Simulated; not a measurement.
# Bands by layer and vacuum level of trilayer ScCl

Aim: the bands that angle-resolved photoemission would see on trilayer ScCl, and the vacuum level.

Main program and level: unnamed code; DFT, PBEsol, plane-wave PAW, default files, scalar-relativistic.

**1. Starting point**

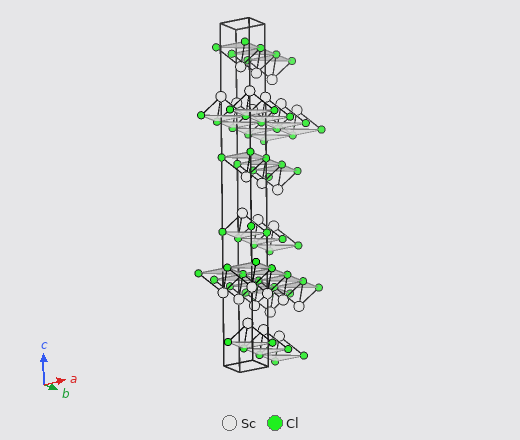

The starting structure, seen slightly off an axis (scandium white, chlorine green). 1×3×1 cells are drawn. This picture shows the conventional cell, with its axes. Bonds to atoms that aren't drawn are left out. Some periodic images of atoms are drawn too.

As a file:

```cif
data_structure
_symmetry_space_group_name_H-M 'P 1'
_symmetry_Int_Tables_number 1
_cell_length_a 9.1263
_cell_length_b 9.1263
_cell_length_c 9.1263
_cell_angle_alpha 21.938
_cell_angle_beta 21.938
_cell_angle_gamma 21.938
_cell_volume 93.00
loop_
_atom_site_label
_atom_site_type_symbol
_atom_site_fract_x
_atom_site_fract_y
_atom_site_fract_z
_atom_site_occupancy
Sc1 Sc 0.78630 0.78630 0.78630 1
Sc2 Sc 0.21370 0.21370 0.21370 1
Cl3 Cl 0.60860 0.60860 0.60860 1
Cl4 Cl 0.39140 0.39140 0.39140 1
```

**2. The crystal that the slab is cut from**

The crystal itself, as given and without relaxation, is the reference for what the surface changes.

input.yaml reads:

```yaml
crystal:
  lattice:
    - [1.7365, 1.0025687424, 8.9033333333]
    - [-1.7365, 1.0025687424, 8.9033333333]
    - [0.0, -2.0051374849, 8.9033333333]
  atoms:
    - { symbol: Sc, position: [0.7863, 0.7863, 0.7863] }
    - { symbol: Sc, position: [0.2137, 0.2137, 0.2137] }
    - { symbol: Cl, position: [0.6086, 0.6086, 0.6086] }
    - { symbol: Cl, position: [0.3914, 0.3914, 0.3914] }
kpoints:
  mp_grid: { grid: [8, 8, 8] }
scf:
  occupations: { method: fermi_dirac, width: 0.02 }
  n_extra_bands: 4
hamiltonian:
  xc: pbesol
  pseudopotentials: { kind: paw }
output:
  forces: true
  stress: true
```

The run is started by

```bash
$ dft run input.yaml --threads 4 --pin off --max-ram 12288MiB --backend cpu --events-out ev --progress --plain --runs-dir out
```

Numbers of over 12 decimals in the logs are rounded to 6 here.

What it wrote:

```text
basis.fft_grid_basis auto: the FFT boxes are laid along the combinations [[1, 0, -1], [0, 1, -1], [0, 0, 1]] of the cell's own vectors, 3.473, 3.473 and 9.126 Å long. The dense box has 24×24×64 points. Along the cell's own vectors, as sized, it would have 64×64×64, 7.11 times as many. Of the 12 symmetry operations that the crystal satisfies within crystal.symmetry.tolerance (time reversal apart; of a slab, those that [...]
scf.n_extra_bands = 4 over 18 filled bands (N_el = 36.0): the run solves 22 bands
Engine: dft, x86_64-unknown-linux-gnu
Pseudopotentials: kind: paw
Pseudopotential: Sc, paw, valence charge 11, recommended cutoff 420 eV (normal), Sc.paw
Pseudopotential: Cl, paw, valence charge 7, recommended cutoff 420 eV (normal), Cl.paw
Functional definition: PBEsol
  exchange = pbesol_x
  correlation = pbesol_c
Crystal: 4 atoms, lattice volume = 93.002 Å³
Basis set: ecut = 420 eV, 1805 PW (Γ), FFT grids on a1−a3, a2−a3, a3, exchange–correlation on 48×48×128 points (8 copies of the dense FFT grid, shifted against one another)
Bands: 22, of which v1, the nominal top of the filled ones, is band 18 counted from 1 (17 counted from 0)
Symmetry: 12 space group operations
Space group: R-3m (ITA 166), of the structure as read, at distance tolerance 4.5e-5 Å
k-points: 65 of 512
Non-local potential: Sc, projectors of the file, l = 0: 3, l = 1: 2, l = 2: 3, l = 3: 1
Non-local potential: Cl, projectors of the file, l = 0: 2, l = 1: 2, l = 2: 2
PAW form: soft (Blöchl's): semilocal exchange-correlation on the pseudo side does not see the compensation charge
PAW frozen core: Sc, regenerated for the run's functional, and the local potential with it (the file was generated under x = pbe(κ = 0.804, μ = 0.219515), c = pbe(β = 0.066725))
PAW frozen core: Cl, regenerated for the run's functional, and the local potential with it (the file was generated under x = pbe(κ = 0.804, μ = 0.219515), c = pbe(β = 0.066725))
PAW one-centre angular grid: Sc, 590 points (default); XC on 64 Gauss nodes
PAW one-centre angular grid: Cl, 110 points (default); XC on 64 Gauss nodes
Initial density: superposition of atomic densities (neutral atoms: chi_scale 0, normalization atom), corrected by the library's trained network
Initial wavefunctions: pseudopotential atomic-orbital guess
Functional: x = pbesol(κ = 0.804, μ = 0.123457), c = pbesol(β = 0.046)
SCF iter   1: F=—  HF=-6350.065609 eV  |F-HF|=—  |Δ(HF+E_count)|=         —  Δρ=4.61e-3  dr2=3.39e-2  ethr=1.77e-3  ⟨swp⟩=4.7  Hψ=6324  notcnv=0
preconditioner: auto → LDOS  [metal: Δε(μ)=0.007 eV  Ē_g=7.772 eV  σ=0.020 eV  W_gap=0.09  n_scr=24 (ndim 8)  ℏωp=17.2 eV  f_vac=0.036  D(μ)=13.94/eV (n_scr^D=218)  β→1.0]
SCF iter   2: F=—  HF=-6350.059884 eV  |F-HF|=—  |Δ(HF+E_count)|=   5.73e-3  Δρ=2.49e-3  dr2=4.89e-3  ethr=9.43e-5  ⟨swp⟩=2.4  Hψ=3060  notcnv=0
SCF iter   3: F=—  HF=-6350.058719 eV  |F-HF|=—  |Δ(HF+E_count)|=   1.16e-3  Δρ=7.67e-4  dr2=1.70e-3  ethr=1.36e-5  ⟨swp⟩=2.0  Hψ=2730  notcnv=0
SCF iter   4: F=—  HF=-6350.058575 eV  |F-HF|=—  |Δ(HF+E_count)|=   1.44e-4  Δρ=4.30e-4  dr2=6.01e-4  ethr=4.73e-6  ⟨swp⟩=2.3  Hψ=1923  notcnv=0
SCF iter   5: F=—  HF=-6350.058482 eV  |F-HF|=—  |Δ(HF+E_count)|=   9.33e-5  Δρ=2.14e-4  dr2=1.54e-4  ethr=1.67e-6  ⟨swp⟩=3.0  Hψ=2482  notcnv=0
SCF iter   6: F=—  HF=-6350.058457 eV  |F-HF|=—  |Δ(HF+E_count)|=   2.48e-5  Δρ=5.11e-5  dr2=9.65e-6  ethr=4.28e-7  ⟨swp⟩=2.0  Hψ=1779  notcnv=0
SCF iter   7: F=—  HF=-6350.058440 eV  |F-HF|=—  |Δ(HF+E_count)|=   1.71e-5  Δρ=2.31e-5  dr2=4.10e-7  ethr=2.68e-8  ⟨swp⟩=2.0  Hψ=1957  notcnv=0
SCF iter   8: F=-6350.058440 eV  HF=-6350.058440 eV  |F-HF|=6.28e-9  |Δ(HF+E_count)|=   6.03e-8  Δρ=7.79e-6  dr2=4.24e-8  ethr=2.78e-10  ⟨swp⟩=4.0  Hψ=5070  notcnv=0
SCF 1 converged in 8 iterations: F = -6350.058440 eV  dr2 = 4.24e-8
  greatest PAW one-centre occupation: 0.998 electrons in one spin orbital (limit 2), on the Sc atom at site 1 (counted from 0), in its partial waves of l = 0
SCF converged after 8 iterations
Free energy (F): -6350.058440 eV
Harris-Foulkes:  -6350.058440 eV  (|F-HF|=6.28e-9)
Internal energy: -6350.039647 eV  (E = F + TS)
E sigma→0 (E₀):  -6350.049043 eV
Entropy (-TS):   -0.018793 eV (-4.698 meV/atom)
Fermi energy:    7.351054 eV
--- Per-component energies (eV) ---
  E_band       = -397.716508
  E_kinetic    = 843.118681
  E_local      = -2565.809834  (includes V_loc(G=0)·N_el)
  E_nonlocal   = 224.337537
  E_hartree    = 913.018937
  E_xc         = -418.771326
  E_vxc        = -500.057622  (∫ρ·V_xc dr)
  E_paw        = -3146.956374  (= ΣΔE_a)
  E_vpaw       = -225.344678  (= ΣTr[D̂ρ^β])
  E_aug_tail   = 0.000208  (compensation charges beyond the density's cutoff)
  E_ewald      = -2199.392391
  E_core_change = 0.414914  (= ΣΔE_core)
  E_smearing   = -0.018793  (= −TS)
  E_closure    = 0.000000  (closes the sum)
  Σ components = -6350.058440   (vs F -6350.058440, Δ=0.00e0)
--- Forces (eV/Å), atoms counted from 1 ---
  atom   1  Sc    -0.00000000     0.00000000    -0.41763514
  atom   2  Sc    -0.00000000    -0.00000000     0.41763514
  atom   3  Cl     0.00000000     0.00000000    -0.41297382
  atom   4  Cl     0.00000000    -0.00000000     0.41297382
  max |Σ_I F_I| component: 5.55e-17 eV/Å
--- Stress (GPa, compression-positive) ---
       -1.587906       0.000000       0.000000
        0.000000      -1.587906       0.000000
        0.000000       0.000000      -1.714549
  P = ⅓ Tr σ = -1.6301 GPa (-16.301 kbar)
```

Wall time 1.5 s (4 threads of Intel Xeon Platinum 8375C at 2.90GHz (Ice Lake), shared host); peak memory 0.67 GiB; 5.2 s of CPU time.

In the SCF lines HF is the Harris–Foulkes energy and dr2 the Hartree energy of the density residual, in eV; the loop may stop once dr2 is under the threshold and the program's other checks hold. Hψ counts applications of the Hamiltonian.

Numbers from this step:

```
free energy             : -6350.0584 eV
energy at zero smearing : -6350.0490 eV
smearing term TS        : 0.01879 eV
Fermi energy            : 7.351 eV
symmetry operations     : 12
pressure                : -1.630 GPa
```

Forces of up to 0.42 eV/Å remain, so this geometry is not at rest at this level. At -1.6 GPa the cell is away from the equilibrium volume of this level: left free, it would shrink.

[end of part 1 of 4]

[Logs are printed without paths, hosts, clocks, repeated set-up lines and the standing remarks that a program may print on its own settings, such as how far it seeks lower states.]

[Hosts, paths, dates, database ids (printed as entryN), source tags and the programs' standing remarks are cut or masked in the printed files.]

[Maps of the electrostatic potential energy from the program leave out the sawtooth potential of an applied field or a dipole correction, so their vacuum need not be flat; work functions include it.]
